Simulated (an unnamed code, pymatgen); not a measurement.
# Which functional gets the lattice constants of Sn₂S₃ right?

Sn₂S₃, orthorhombic, space group Pnma (No. 62); a = 8.878 Å, b = 3.751 Å and c = 14.020 Å, as measured (doi:10.1107/S0567740882007808). The cell and the atoms were relaxed at zero pressure with five functionals in the unnamed code.

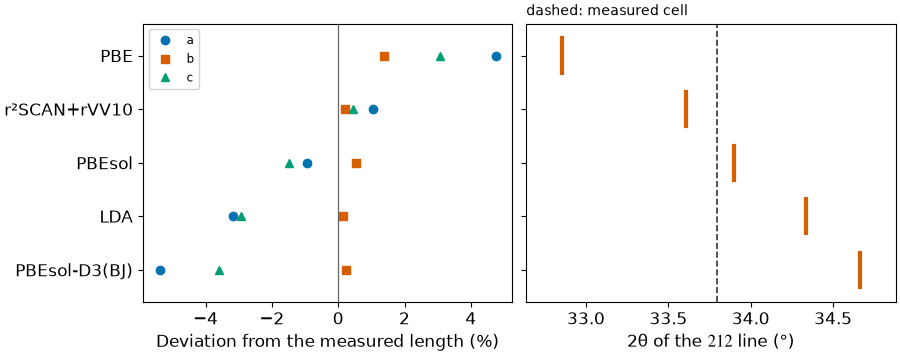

r²SCAN+rVV10 comes closest to the measured volume (+1.7 %); PBEsol-D3(BJ) gives the smallest cell (−8.6 %) and PBE the largest (+9.4 %). LDA, PBEsol and PBE follow in their usual order: LDA binds most strongly, PBE least. The dispersion correction in PBEsol-D3(BJ) makes the cell's volume 6.8 % smaller than with PBEsol alone, most of all along a. In a powder pattern that matters: with Cu Kα radiation (1.5418 Å) the (212) line stands at 33.80° for the measured cell and between 32.86° and 34.66° for the computed ones. The computed cells leave out thermal expansion and zero-point motion, which usually make a real cell slightly larger; the temperature of the measurement isn't recorded.

| functional | a (Å) | b (Å) | c (Å) | volume (%) |
| --- | --- | --- | --- | --- |
| measured | 8.878 | 3.751 | 14.020 |  |
| PBEsol-D3(BJ) | 8.400 | 3.760 | 13.516 | −8.6 |
| LDA | 8.597 | 3.756 | 13.610 | −5.9 |
| PBEsol | 8.794 | 3.771 | 13.814 | −1.9 |
| r²SCAN+rVV10 | 8.972 | 3.759 | 14.084 | +1.7 |
| PBE | 9.300 | 3.803 | 14.449 | +9.4 |

What the underlying runs cost (Sn2S3), all on 4 threads of Arm Neoverse V2, shared host:

| program | run | level | atoms | k-mesh | cutoff | wall time |
| --- | --- | --- | --- | --- | --- | --- |
| pymatgen | X-ray powder pattern | – | – | – | – | 2.9 s |
| unnamed code | cell relaxation | PBEsol | 20 | 3×7×2 | 420 eV | 91 s |
| unnamed code | cell relaxation | PBEsol-D3(BJ) | 20 | 3×7×2 | 420 eV | 78 s |
| unnamed code | cell relaxation | r2SCAN+rVV10 | 20 | 3×7×2 | 500 eV | 4 min |
| unnamed code | cell relaxation | LDA | 20 | 3×7×2 | 420 eV | 76 s |
| unnamed code | cell relaxation | PBE | 20 | 3×7×2 | 420 eV | 74 s |
